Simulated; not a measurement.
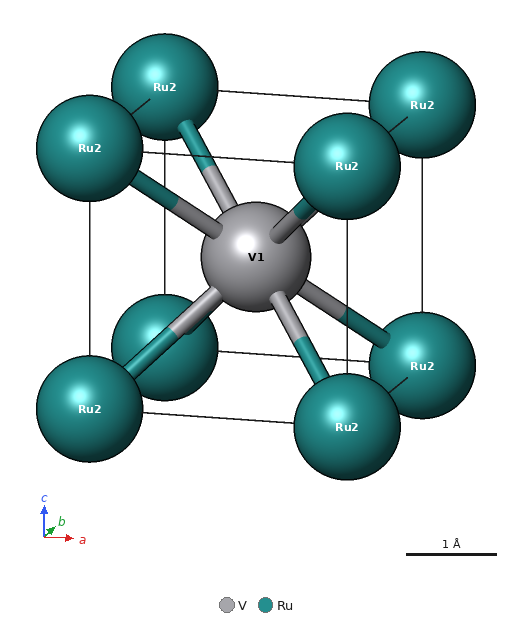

**Figure 1.** The input geometry (ball-and-stick view of the cell of the calculation, seen slightly off an axis; atoms are numbered from 1 in the order of the input). Near neighbours in the crystal (not all of them lie inside the picture): V has 8 Ru at 2.59 Å; Ru has 8 V at 2.59 Å.

## Single-point calculation, with input and output: VRu

System: VRu (Pm-3m, 2 atoms in the cell).
Method: DFT, LDA, all-electron LAPW, scalar-relativistic, spin-polarised.

The structure derives from an entry of the Crystallography Open Database. It belongs to a series of runs on one base structure; here: total moment held at 0.75 μB, LAPW. Figures and captions count atoms from 1; the log counts them from 0 in places.

Input
```yaml
crystal:
  lattice:
    - [2.99, 0.0, 0.0]
    - [0.0, 2.99, 0.0]
    - [0.0, 0.0, 2.99]
  atoms:
    - { symbol: V, position: [0.5, 0.5, 0.5], spin: 0.75 }
    - { symbol: Ru, position: [0.0, 0.0, 0.0] }
magnetization:
  spin_polarized: true
  initial_magnetization: 0.75
  spin_locking: { lock_magnetization: hard }
kpoints:
  mp_grid: { grid: [10, 10, 10] }
scf:
  occupations: { method: fermi_dirac, width: 0.1 }
  lower_state_search: "off"
hamiltonian:
  xc: lda
  pseudopotentials: { kind: all_electron, lapw: { basis_error: 0.0005 } }
output:
  forces: true
  stress: true
  eigenvalues: false
```

Run as:
```bash
dft run input.yaml --threads 1 --pin off --max-ram 3072MiB --backend cpu --events-out ev --progress --plain --runs-dir out
```

What the program printed
```
settings of this run that can trade accuracy for cost: output.eigenvalues: false. Do not mix this run's numbers with those of runs without the same settings; the input reference describes each key
LAPW: plane waves up to 8.886 Å⁻¹, error target 5.0e-4 eV per atom; small_component_spin mean_spin; V in spheres of 1.264 Å, 13 of its electrons in bands, Dirac shells []; Ru in spheres of 1.325 Å, 32 of its electrons in bands, Dirac shells [] (how accurate: hamiltonian.pseudopotentials.lapw.basis_error, Limitations)
Engine: dft, aarch64-unknown-linux-gnu
Pseudopotentials: kind: all_electron
Pseudopotential: V, LAPW, valence charge 13, lapw/all_electron/scalar/gaussian/V, Koelling and Harmon's equation, gaussian nucleus
Pseudopotential: Ru, LAPW, valence charge 32, lapw/all_electron/scalar/gaussian/Ru, Koelling and Harmon's equation, gaussian nucleus
Functional definition: SPW92
  exchange = slater_x
  correlation = pw_c
Crystal: 2 atoms, lattice volume = 26.731 Å³
Basis set: ecut = 300.8553564149749 eV, 305 PW (Γ), exchange–correlation at level 2
Bands: 28, of which v1, the nominal top of the filled ones, is band 23 counted from 1 (22 counted from 0)
Symmetry: 48 space group operations
Space group: Pm-3m (ITA 221), of the structure as read, at distance tolerance 3.0e-5 Å
Magnetic group: BNS 221.92 (UNI 1594), of the structure as read, at distance tolerance 3.0e-5 Å
k-points: 56 of 1000
Non-local potential: V, projectors of the file, none
Non-local potential: Ru, projectors of the file, none
Initial density: superposition of atomic densities (chi_scale 0.1, normalization cell)
Starting moments: Σ|m| = 0.75 μB on 1 of 2 sites
Initial wavefunctions: plane waves of lowest kinetic energy (no species holds an atomic orbital)
Functional: x = slater, c = lda
iter 1 solved again at ethr=7.25e-3 eV; its pass at ethr=1.00e-1 eV (dr2=3.26e0 eV) is discarded
SCF iter   1: F=—  HF=-148957.247434 eV  |F-HF|=—  |Δ(HF+E_count)|=         —  Δρ=4.77e-2 (↑4.54e-2 ↓4.77e-2)  dr2=3.26e0  dr2_m=4.71e-4  M=0.750 μB ∫|m|=0.750 μB  β_m=0.30  ethr=7.25e-3  ⟨swp⟩=2.0  Hψ=20079  notcnv=0
preconditioner: auto → Kerker (q_TF=auto, 2.976 Å⁻¹)  [metal: Δε(μ)=0.023 eV  Ē_g=5.428 eV  σ=0.100 eV  W_gap=0.06  n_scr=18 (ndim 8)  ℏωp=25.9 eV  f_vac=0.000  D(μ)=1.88/eV (n_scr^D=18)]
spin=Collinear: Kerker preconditioning applied to the charge; magnetization (m = ρ↑ − ρ↓) channel mixes plain (no charge-response kernel on spin).
SCF iter   2: F=—  HF=-148956.643208 eV  |F-HF|=—  |Δ(HF+E_count)|=   6.04e-1  Δρ=4.91e-2 (↑4.91e-2 ↓3.61e-2)  dr2=3.11e0  dr2_m=1.08e-2  M=0.750 μB ∫|m|=0.752 μB  β_m=0.23  ethr=7.25e-3  ⟨swp⟩=2.0  Hψ=8961  notcnv=0
iter 3 solved again at ethr=5.10e-4 eV; its pass at ethr=6.90e-3 eV (dr2=2.29e-1 eV) is discarded
SCF iter   3: F=—  HF=-148955.717279 eV  |F-HF|=—  |Δ(HF+E_count)|=   9.26e-1  Δρ=1.47e-2 (↑1.47e-2 ↓1.43e-2)  dr2=2.29e-1  dr2_m=6.39e-5  M=0.750 μB ∫|m|=0.754 μB  β_m=0.29  ethr=5.10e-4  ⟨swp⟩=2.0  Hψ=15484  notcnv=0
SCF iter   4: F=—  HF=-148955.574351 eV  |F-HF|=—  |Δ(HF+E_count)|=         —  Δρ=5.08e-3 (↑5.08e-3 ↓5.06e-3)  dr2=2.13e-2  dr2_m=5.03e-5  M=0.750 μB ∫|m|=0.758 μB  β_m=0.46  ethr=5.10e-4  ⟨swp⟩=2.0  Hψ=8832  notcnv=0
the basis was enlarged: its passes take 965.3 KiB over the memory plan, 2 of 2 planned eigensolver slots
SCF iter   5: F=—  HF=-148955.570425 eV  |F-HF|=—  |Δ(HF+E_count)|=   3.93e-3  Δρ=3.45e-3 (↑3.45e-3 ↓3.27e-3)  dr2=1.14e-2  dr2_m=3.09e-5  M=0.750 μB ∫|m|=0.759 μB  β_m=0.47  ethr=4.74e-5  ⟨swp⟩=2.0  Hψ=9446  notcnv=0
SCF iter   6: F=—  HF=-148955.567714 eV  |F-HF|=—  |Δ(HF+E_count)|=   2.71e-3  Δρ=1.27e-3 (↑1.27e-3 ↓1.19e-3)  dr2=1.64e-3  dr2_m=1.66e-5  M=0.750 μB ∫|m|=0.762 μB  β_m=0.73  ethr=2.52e-5  ⟨swp⟩=2.0  Hψ=9442  notcnv=0
SCF iter   7: F=—  HF=-148955.568086 eV  |F-HF|=—  |Δ(HF+E_count)|=   3.72e-4  Δρ=8.71e-4 (↑8.71e-4 ↓5.56e-4)  dr2=9.60e-4  dr2_m=7.14e-6  M=0.750 μB ∫|m|=0.764 μB  β_m=0.73  ethr=3.65e-6  ⟨swp⟩=2.0  Hψ=9448  notcnv=0
SCF iter   8: F=—  HF=-148955.567920 eV  |F-HF|=—  |Δ(HF+E_count)|=   1.66e-4  Δρ=1.53e-4 (↑1.53e-4 ↓7.03e-5)  dr2=1.48e-5  dr2_m=1.08e-6  M=0.750 μB ∫|m|=0.765 μB  β_m=0.86  ethr=2.13e-6  ⟨swp⟩=2.0  Hψ=9442  notcnv=0
SCF iter   9: F=—  HF=-148955.567918 eV  |F-HF|=—  |Δ(HF+E_count)|=   1.59e-6  Δρ=1.30e-4 (↑1.30e-4 ↓4.50e-5)  dr2=1.40e-5  dr2_m=4.57e-7  M=0.750 μB ∫|m|=0.765 μB  β_m=0.69  ethr=3.28e-8  ⟨swp⟩=2.0  Hψ=9446  notcnv=0
SCF iter  10: F=—  HF=-148955.567917 eV  |F-HF|=—  |Δ(HF+E_count)|=   1.83e-6  Δρ=7.32e-5 (↑5.02e-5 ↓7.32e-5)  dr2=6.71e-6  dr2_m=3.62e-8  M=0.750 μB ∫|m|=0.765 μB  β_m=0.84  ethr=3.11e-8  ⟨swp⟩=2.0  Hψ=9446  notcnv=0
SCF iter  11: F=—  HF=-148955.567915 eV  |F-HF|=—  |Δ(HF+E_count)|=   1.53e-6  Δρ=1.36e-5 (↑6.10e-6 ↓1.36e-5)  dr2=9.71e-8  dr2_m=1.00e-8  M=0.750 μB ∫|m|=0.765 μB  β_m=0.92  ethr=1.49e-8  ⟨swp⟩=2.0  Hψ=9446  notcnv=0
iter 12 did not close the SCF: its close was put off for a magnetic moment that had not settled (scf_convergence_deferred on its scf_iter line)
SCF iter  12: F=-148955.567915 eV  HF=-148955.567915 eV  |F-HF|=2.40e-8  |Δ(HF+E_count)|=   1.09e-8  Δρ=3.35e-6 (↑3.35e-6 ↓2.29e-6)  dr2=2.17e-9  dr2_m=8.62e-10  M=0.750 μB ∫|m|=0.765 μB  β_m=0.96  ethr=2.16e-10  ⟨swp⟩=2.0  Hψ=9446  notcnv=0
SCF iter  13: F=-148955.567915 eV  HF=-148955.567915 eV  |F-HF|=2.01e-8  |Δ(HF+E_count)|=   1.80e-9  Δρ=2.40e-6 (↑2.24e-6 ↓2.40e-6)  dr2=1.06e-8  dr2_m=3.00e-12  M=0.750 μB ∫|m|=0.765 μB  ethr=8.14e-12 (applied; sched 4.83e-12)  ⟨swp⟩=2.1  Hψ=9462  notcnv=0
SCF 1 converged in 13 iterations: F = -148955.567915 eV  dr2 = 1.06e-8
```

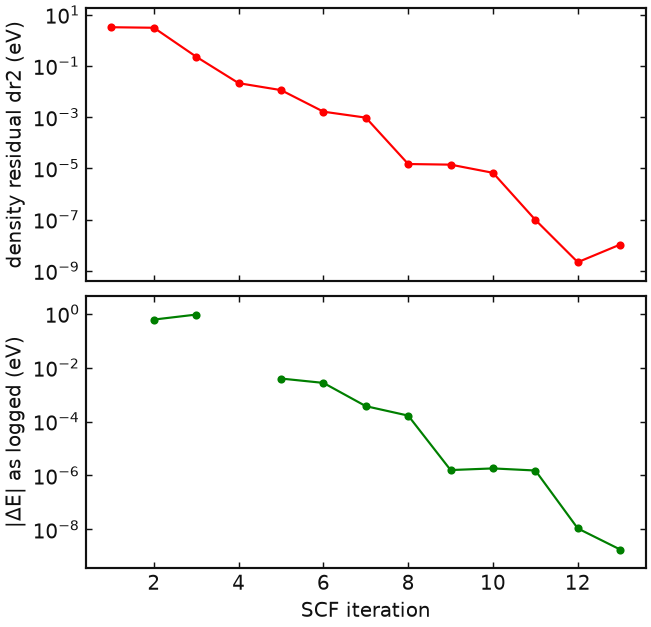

**Figure 2.** Convergence of the self-consistent field: density residual dr2 and size of the energy change against the SCF iteration. The residual comes down, with one marked jump up, by a factor of about 5, at step 13.

```
SCF converged after 13 iterations
Stability checked in part: among states of this total moment the steps that led to this state did not find it unstable. No probe was made; neither looks for a lower state of another moment (fixed_total_moment; see scf.lower_state_search)
Magnetization: 0.7500 μB (22.8750 up, 22.1250 down)
Absolute magnetization: 0.7655 μB (∫|ρ↑−ρ↓|)
Spin contamination: 0.0094 ħ² per cell (⟨S²⟩ above its minimum at these occupations)
Per-site moments (μB) at R_I (Å): [(0.6543657838062842, 1.264429519526197), (0.041874742487909344, 1.3249863992039699)]
Free energy (F): -148955.567915 eV
Harris-Foulkes:  -148955.567915 eV  (|F-HF|=2.01e-8)
Internal energy: -148955.480644 eV  (E = F + TS)
E sigma→0 (E₀):  -148955.524280 eV
Entropy (-TS):   -0.087271 eV (-43.635 meV/atom)
Fermi energy:    22.005274 (↑ 22.098456, ↓ 21.912093) eV
--- Per-component energies (eV) ---
  E_band       = -5173.748485
  E_kinetic    = 154087.243207
  E_xc         = -4703.002096
  E_electrostatic = -298339.721755  (all electrons and nuclei)
  E_smearing   = -0.087271  (= −TS)
  E_closure    = 0.000000  (closes the sum)
  E_atoms      = -148934.995046  (free atoms, spherical and without spin; not in F)
  Σ components = -148955.567915   (vs F -148955.567915, Δ=0.00e0)
  Basis errors (estimates in eV, not in F): energy 1.3e-4 per atom: plane waves 1.1e-4 (5.5e-5 summed), levels above the bands 4.7e-13, relativity 6.0e-9, radial functions 2.1e-5, core shells 2.5e-7; eigenvalues (radial functions only) 9.8e-7; not estimated: angular momenta, meshes, grids; target (lapw.basis_error) 5.0e-4; muffin-tin radii V 1.264 Å, Ru 1.325 Å
--- Forces (eV/Å), atoms counted from 1 ---
  atom   1  V     -0.00000000     0.00000000     0.00000000
  atom   2  Ru    -0.00000000    -0.00000000     0.00000000
  max |Σ_I F_I| component: 9.47e-30 eV/Å
--- Stress (GPa, compression-positive) ---
       -9.798181       0.000000       0.000000
        0.000000      -9.798181       0.000000
        0.000000       0.000000      -9.798181
  P = ⅓ Tr σ = -9.7982 GPa (-97.982 kbar)
settings of this run that can trade accuracy for cost: output.eigenvalues: false. Do not mix this run's numbers with those of runs without the same settings; the input reference describes each key
```

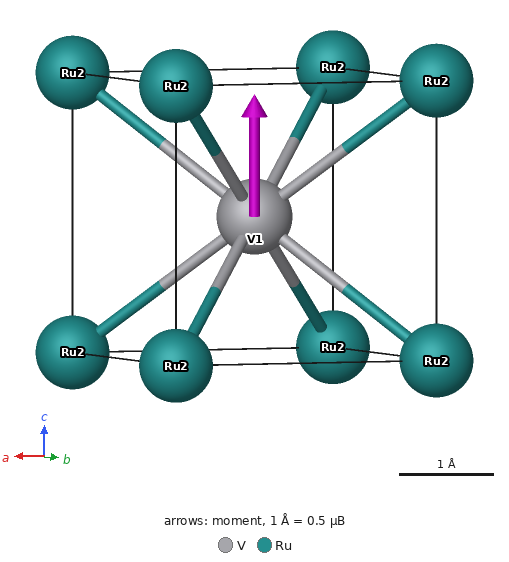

**Figure 3.** Magnetic moments of the sites as pink arrows (ball-and-stick view of the cell of the calculation, seen at an oblique angle; atoms are numbered from 1 in the order of the input); small moments hardly show. The run is collinear, so the axis drawn is arbitrary. Site moments: V1 (0.65 μB). They are counted near the atoms and needn't add up to the moment of the cell.

Summary

- outcome: converged
- space group (tolerance 0.01 Å): Pm-3m (221)
- electrons in bands (core shells apart): 45
- free energy: −148955.5679 eV
- Fermi energy: 22.005 eV
- net moment of the cell: 0.75 μB
- integrated absolute moment: 0.77 μB
- pressure: −9.80 GPa
- largest force (length of the vector): under 0.001 eV/Å
- hardware: 1 thread of Arm Neoverse V2, 24 GiB of memory available, shared host
- wall time: 38 s
- peak memory: 0.5 GiB

Remarks

The cell is under a tension of 9.8 GPa at this level, so it is not at its equilibrium volume.
